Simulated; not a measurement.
# Geometry relaxation, with input and output: Eu (part 1 of 2)

System: Eu (Fmmm, 2 atoms in the cell).
Method: DFT r2SCAN, scalar-relativistic, plane waves, PAW, spin-polarised.

The structure derives from an entry of the Crystallography Open Database. Figures and captions count atoms from 1; the log counts them from 0 in places.

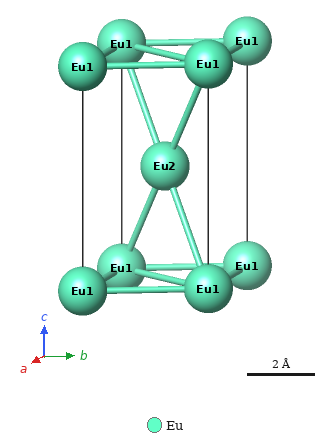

The input geometry (ball-and-stick view of the cell of the calculation, seen slightly off an axis; atoms are numbered from 1 in the order of the input). Near neighbours in the crystal (not all of them lie inside the picture): Eu has 10 Eu at 3.78 to 4.13 Å.

**The input**
```yaml
crystal:
  lattice:
    - [2.2411372065, -2.2411372065, 2.0636730558]
    - [-2.2411372065, 2.2411372065, 2.0636730558]
    - [-4.8415816139, -4.8415816139, 0.0]
  atoms:
    - { symbol: Eu, position: [0.0, 0.0, 0.0], spin: 7.93 }
    - { symbol: Eu, position: [0.5, 0.5, 0.5], spin: -7.93 }
basis:
  ecutwfc: 500
  ecutrho_ratio: 4
kpoints:
  mp_grid: { grid: [12, 12, 8] }
hamiltonian:
  xc: r2scan
scf:
  occupations: { method: gaussian, width: 0.05 }
output:
  forces: true
  stress: true
  eigenvalues: true
  populations: true
magnetization:
  spin_polarized: true
relax:
  f_tol: 0.01
  max_steps: 40
  cell: { stress_tol: 0.1, fix: [volume] }
```

Launched with:
```bash
dft run input.yaml --threads 2 --pin off --max-ram 5120MiB --backend cpu --events-out ev --progress --plain --runs-dir out
```

**Output**
```
Warning: where an SCF of this run starts from atoms to list the orders of its open shells, Eu (site 0, from 0) starts with 6.32 μB on its 4f shell and 0.68 μB on its 5d shell, in the place of the 7.93 μB that the deck gives it: its open shells can hold no more by Hund's first rule. To start from spheres of the given moment, type scf.initial_density.shell_occupations: []
Warning: where an SCF of this run starts from atoms to list the orders of its open shells, Eu (site 1, from 0) starts with -6.32 μB on its 4f shell and -0.68 μB on its 5d shell, in the place of the -7.93 μB that the deck gives it: its open shells can hold no more by Hund's first rule. To start from spheres of the given moment, type scf.initial_density.shell_occupations: []
Eu: projections on atomic orbitals take those of the free atom [Kr 4d10] 4f7 5s2 5p6 5d0 6s2, of charge +0.00 (hamiltonian.pseudopotentials.projection_atoms); the dataset's partial waves leave at most 1.0e-3 of an orbital's norm unspanned inside its sphere
Engine: dft, x86_64-unknown-linux-gnu
Pseudopotentials: kind: paw
Pseudopotential: Eu, paw, valence charge 17, recommended cutoff 500 eV (meta_gga), Eu.paw
Functional definition: r2SCAN
  parameter k0 = 0.174
  parameter k1 = 0.065
  parameter a1 = 4.9479
  exchange = r2scan_x(k0 = k0, k1 = k1, a1 = a1)
  correlation = r2scan_c
Crystal: 2 atoms, lattice volume = 89.569 Å³
Basis set: ecut = 500 eV, 2289 PW (Γ), exchange–correlation on 120×120×200 points (64 copies of the dense FFT grid, shifted against one another)
Bands: 30, of which v1, the nominal top of the filled ones, is band 17 counted from 1 (16 counted from 0)
Symmetry: 8 space group operations
Space group: Cmmm (ITA 65), of the structure as read, at distance tolerance 4.5e-5 Å
Magnetic group: BNS 65.490 (UNI 588), of the structure as read, at distance tolerance 4.5e-5 Å
k-points: 215 of 1152
Non-local potential: Eu, projectors of the file, l = 0: 3, l = 1: 2, l = 2: 2, l = 3: 3
PAW form: soft (Blöchl's): semilocal exchange-correlation on the pseudo side does not see the compensation charge
PAW frozen core: Eu, regenerated for the run's functional (the file was generated under x = pbe(κ = 0.804, μ = 0.2195149727645171), c = pbe(β = 0.06672455060314922))
PAW one-centre angular grid: Eu, 2702 points (default); XC on 160 Gauss nodes
Initial density: superposition of atomic densities (chi_scale 0.1, normalization cell)
Starting moments: Σ|m| = 15.86 μB on 2 of 2 sites
Starting magnetic order: antiferromagnet; a translation exchanges its spin sublattices: spin-degenerate at every k-point
Initial wavefunctions: pseudopotential atomic-orbital guess
Functional: x = r2scan, c = r2scan; τ floored in thin density (d = 2e-4 eV/Å³)
iter 1 solved again at ethr=2.68e-3 eV; its pass at ethr=3.10e-3 eV (dr2=9.13e-1 eV) is discarded
SCF iter   1: F=—  HF=-17557.951244 eV  |F-HF|=—  |Δ(HF+E_count)|=         —  Δρ=4.06e-2 (↑4.06e-2 ↓4.06e-2)  dr2=9.10e-1  dr2_τ=3.54e-3  dr2_m=1.09e0  M=0.000 μB ∫|m|=14.287 μB  β_m=0.30  ethr=2.68e-3  ⟨swp⟩=5.4  Hψ=37578  notcnv=0  defer=29
Mixer restart at iter 1: flushing history
preconditioner: auto → Kerker (q_TF=auto, 2.322 Å⁻¹)  [metal: Δε(μ)=0.004 eV  Ē_g=4.114 eV  σ=0.050 eV  W_gap=0.05  n_scr=22 (ndim 8)  ℏωp=16.6 eV  f_vac=0.000  D(μ)=7.79/eV (n_scr^D=94)]
spin=Collinear: Kerker preconditioning applied to the charge; magnetization (m = ρ↑ − ρ↓) channel mixes plain (no charge-response kernel on spin).
SCF iter   2: F=—  HF=-17558.515894 eV  |F-HF|=—  |Δ(HF+E_count)|=   5.65e-1  Δρ=2.50e-2 (↑2.50e-2 ↓2.50e-2)  dr2=2.81e-1  dr2_τ=1.28e-2  dr2_m=4.37e-1  M=0.000 μB ∫|m|=14.323 μB  β_m=0.30  ethr=2.68e-3  ⟨swp⟩=3.4  Hψ=12554  notcnv=0  defer=1700  κ⁻¹=1.0e0(r=1)
SCF iter   3: F=—  HF=-17559.544092 eV  |F-HF|=—  |Δ(HF+E_count)|=    1.03e0  Δρ=1.06e-2 (↑1.06e-2 ↓1.06e-2)  dr2=7.98e-2  dr2_τ=1.86e-3  dr2_m=7.22e-2  M=0.000 μB ∫|m|=14.513 μB  β_m=0.30  ethr=8.26e-4  ⟨swp⟩=3.1  Hψ=13757  notcnv=0  defer=1671  κ⁻¹=7.0e-2(r=2)
SCF iter   4: F=—  HF=-17559.973228 eV  |F-HF|=—  |Δ(HF+E_count)|=   4.29e-1  Δρ=5.85e-3 (↑5.85e-3 ↓5.85e-3)  dr2=6.87e-2  dr2_τ=6.28e-4  dr2_m=1.29e-2  M=0.000 μB ∫|m|=14.695 μB  β_m=0.30  ethr=2.35e-4  ⟨swp⟩=3.1  Hψ=13640  notcnv=0  defer=1659  κ⁻¹=1.1e-2(r=3)
SCF iter   5: F=—  HF=-17559.991406 eV  |F-HF|=—  |Δ(HF+E_count)|=   1.82e-2  Δρ=5.73e-3 (↑5.73e-3 ↓5.73e-3)  dr2=6.81e-2  dr2_τ=6.91e-4  dr2_m=1.20e-2  M=0.000 μB ∫|m|=14.708 μB  β_m=0.30  ethr=2.02e-4  ⟨swp⟩=1.1  Hψ=6477  notcnv=0  defer=1659  κ⁻¹=6.1e-6(r=4)
SCF iter   6: F=—  HF=-17560.287451 eV  |F-HF|=—  |Δ(HF+E_count)|=   2.96e-1  Δρ=1.83e-3 (↑1.83e-3 ↓1.83e-3)  dr2=1.34e-2  dr2_τ=1.03e-4  dr2_m=7.67e-4  M=0.000 μB ∫|m|=15.001 μB  β_m=0.30  ethr=2.00e-4  ⟨swp⟩=3.4  Hψ=12471  notcnv=0  defer=1659  κ⁻¹=8.4e-7(r=5)
SCF iter   7: F=—  HF=-17560.306038 eV  |F-HF|=—  |Δ(HF+E_count)|=   1.86e-2  Δρ=2.27e-3 (↑2.27e-3 ↓2.27e-3)  dr2=9.46e-3  dr2_τ=1.77e-4  dr2_m=2.91e-3  M=0.000 μB ∫|m|=15.095 μB  β_m=0.30  ethr=3.94e-5  ⟨swp⟩=2.5  Hψ=12827  notcnv=0  defer=1613  κ⁻¹=7.5e-7(r=6)
SCF iter   8: F=—  HF=-17560.320759 eV  |F-HF|=—  |Δ(HF+E_count)|=   1.47e-2  Δρ=8.07e-4 (↑8.07e-4 ↓8.07e-4)  dr2=1.21e-3  dr2_τ=1.65e-5  dr2_m=1.85e-4  M=0.000 μB ∫|m|=15.260 μB  β_m=0.30  ethr=2.78e-5  ⟨swp⟩=3.0  Hψ=13258  notcnv=0  defer=1613  κ⁻¹=5.8e-7(r=7)
SCF iter   9: F=—  HF=-17560.326458 eV  |F-HF|=—  |Δ(HF+E_count)|=   5.70e-3  Δρ=5.44e-4 (↑5.44e-4 ↓5.44e-4)  dr2=4.14e-4  dr2_τ=5.93e-6  dr2_m=1.52e-4  M=0.000 μB ∫|m|=15.245 μB  β_m=0.30  ethr=3.57e-6  ⟨swp⟩=2.2  Hψ=12263  notcnv=0  defer=1582  κ⁻¹=5.6e-7(r=8)
SCF iter  10: F=—  HF=-17560.327723 eV  |F-HF|=—  |Δ(HF+E_count)|=   1.26e-3  Δρ=6.54e-4 (↑6.54e-4 ↓6.54e-4)  dr2=7.86e-4  dr2_τ=2.16e-6  dr2_m=1.66e-4  M=0.000 μB ∫|m|=15.276 μB  β_m=0.30  ethr=1.22e-6  ⟨swp⟩=2.2  Hψ=11075  notcnv=0  defer=1585  κ⁻¹=2.1e-6(r=8)
SCF iter  11: F=—  HF=-17560.333140 eV  |F-HF|=—  |Δ(HF+E_count)|=   5.42e-3  Δρ=3.74e-4 (↑3.74e-4 ↓3.74e-4)  dr2=1.49e-4  dr2_τ=1.49e-6  dr2_m=8.00e-5  M=0.000 μB ∫|m|=15.321 μB  β_m=0.30  ethr=1.22e-6  ⟨swp⟩=3.1  Hψ=13109  notcnv=0  defer=1585  κ⁻¹=9.5e-6(r=8)
SCF iter  12: F=—  HF=-17560.334484 eV  |F-HF|=—  |Δ(HF+E_count)|=   1.34e-3  Δρ=2.93e-4 (↑2.93e-4 ↓2.93e-4)  dr2=1.13e-4  dr2_τ=4.50e-7  dr2_m=4.02e-5  M=0.000 μB ∫|m|=15.350 μB  β_m=0.30  ethr=4.37e-7  ⟨swp⟩=2.7  Hψ=11150  notcnv=0  defer=1585  κ⁻¹=2.8e-5(r=8)
SCF iter  13: F=—  HF=-17560.335227 eV  |F-HF|=—  |Δ(HF+E_count)|=   7.43e-4  Δρ=8.09e-5 (↑8.09e-5 ↓8.09e-5)  dr2=1.32e-5  dr2_τ=1.15e-7  dr2_m=2.88e-6  M=0.000 μB ∫|m|=15.384 μB  β_m=0.30  ethr=3.31e-7  ⟨swp⟩=3.0  Hψ=11905  notcnv=0  defer=1585  κ⁻¹=1.5e-5(r=8)
SCF iter  14: F=—  HF=-17560.335263 eV  |F-HF|=—  |Δ(HF+E_count)|=   3.57e-5  Δρ=6.10e-5 (↑6.10e-5 ↓6.10e-5)  dr2=6.84e-6  dr2_τ=7.47e-8  dr2_m=1.76e-6  M=0.000 μB ∫|m|=15.387 μB  β_m=0.30  ethr=3.88e-8  ⟨swp⟩=2.1  Hψ=9631  notcnv=0  defer=1579  κ⁻¹=1.8e-5(r=8)
SCF iter  15: F=—  HF=-17560.335300 eV  |F-HF|=—  |Δ(HF+E_count)|=   3.73e-5  Δρ=3.48e-5 (↑3.48e-5 ↓3.48e-5)  dr2=1.52e-6  dr2_τ=9.08e-9  dr2_m=6.28e-7  M=0.000 μB ∫|m|=15.402 μB  β_m=0.30  ethr=2.01e-8  ⟨swp⟩=3.2  Hψ=11807  notcnv=0  defer=1580  κ⁻¹=1.5e-6(r=8)
SCF iter  16: F=—  HF=-17560.335311 eV  |F-HF|=—  |Δ(HF+E_count)|=   1.15e-5  Δρ=1.70e-5 (↑1.70e-5 ↓1.70e-5)  dr2=2.24e-7  dr2_τ=6.63e-9  dr2_m=1.50e-7  M=0.000 μB ∫|m|=15.398 μB  β_m=0.30  ethr=4.47e-9  ⟨swp⟩=2.9  Hψ=11145  notcnv=0  defer=1579  κ⁻¹=1.4e-5(r=8)
SCF iter  17: F=—  HF=-17560.335308 eV  |F-HF|=—  |Δ(HF+E_count)|=   3.10e-6  Δρ=1.66e-5 (↑1.66e-5 ↓1.66e-5)  dr2=3.54e-7  dr2_τ=5.07e-9  dr2_m=1.65e-7  M=0.000 μB ∫|m|=15.401 μB  β_m=0.30  ethr=6.59e-10  ⟨swp⟩=3.5  Hψ=11841  notcnv=0  defer=1580  κ⁻¹=1.5e-5(r=8)
SCF iter  18: F=—  HF=-17560.335312 eV  |F-HF|=—  |Δ(HF+E_count)|=   4.15e-6  Δρ=9.72e-6 (↑9.72e-6 ↓9.72e-6)  dr2=1.92e-7  dr2_τ=1.94e-9  dr2_m=4.06e-8  M=0.000 μB ∫|m|=15.397 μB  β_m=0.30  ethr=6.59e-10  ⟨swp⟩=3.9  Hψ=12441  notcnv=0  defer=1579  κ⁻¹=6.3e-6(r=8)
SCF iter  19: F=—  HF=-17560.335312 eV  |F-HF|=—  |Δ(HF+E_count)|=   1.75e-7  Δρ=7.96e-6 (↑7.96e-6 ↓7.96e-6)  dr2=1.38e-7  dr2_τ=1.25e-9  dr2_m=2.98e-8  M=0.000 μB ∫|m|=15.397 μB  β_m=0.30  ethr=5.65e-10  ⟨swp⟩=2.1  Hψ=9712  notcnv=0  defer=1579  κ⁻¹=9.4e-6(r=8)
SCF iter  20: F=—  HF=-17560.335313 eV  |F-HF|=—  |Δ(HF+E_count)|=   6.74e-7  Δρ=1.08e-6 (↑1.08e-6 ↓1.08e-6)  dr2=4.38e-9  dr2_τ=6.77e-11  dr2_m=3.39e-10  M=0.000 μB ∫|m|=15.399 μB  β_m=0.30  ethr=4.06e-10  ⟨swp⟩=3.0  Hψ=10884  notcnv=0  defer=1579  κ⁻¹=1.7e-6(r=8)
SCF iter  21: F=-17560.335313 eV  HF=-17560.335313 eV  |F-HF|=1.36e-8  |Δ(HF+E_count)|=   8.71e-9  Δρ=3.85e-6 (↑3.85e-6 ↓3.85e-6)  dr2=1.95e-8  dr2_τ=2.19e-11  dr2_m=6.84e-9  M=0.000 μB ∫|m|=15.399 μB  ethr=1.29e-11  ⟨swp⟩=11.3  Hψ=42567  notcnv=0
SCF 1 converged in 21 iterations: F = -17560.335313 eV  dr2 = 1.95e-8
  greatest PAW one-centre occupation: 0.998 electrons in one spin orbital (limit 2), on the Eu atom at site 1 (counted from 0), in its partial waves of l = 0
relax step   1: F+E_penalty+E_count = -17560.33531316 eV  Δ(F+E_penalty+E_count) = +0.000e0 eV  max|allowed force component| = 0.000e0 eV/Å  Δτ_max = 0.0000 Å  P = -0.546 GPa  Ω = 89.569 Å³  fix = [volume]  reactions: volume -0.546 GPa  (21 SCF iters, dr2 threshold 1.00e-7 eV, accepted)
Initial density: handed on by an earlier stage of this run
Starting moments: Σ|m| = 15.86 μB on 2 of 2 sites; this step starts from the density that it was given
Initial wavefunctions: pseudopotential atomic-orbital guess (no wavefunctions were taken with the density)
iter 1 solved again at ethr=5.31e-8 eV; its pass at ethr=3.10e-3 eV (dr2=1.80e-5 eV) is discarded
```

Run time: the r2SCAN fixed-volume relaxation behind this (2 atoms in its input) took 5.3 min on 2 threads of Intel Xeon at 2.5 GHz (Skylake/Cascade Lake), with a peak memory of 1.3 GiB. The host was shared, so the time is rough. The program was a development build.
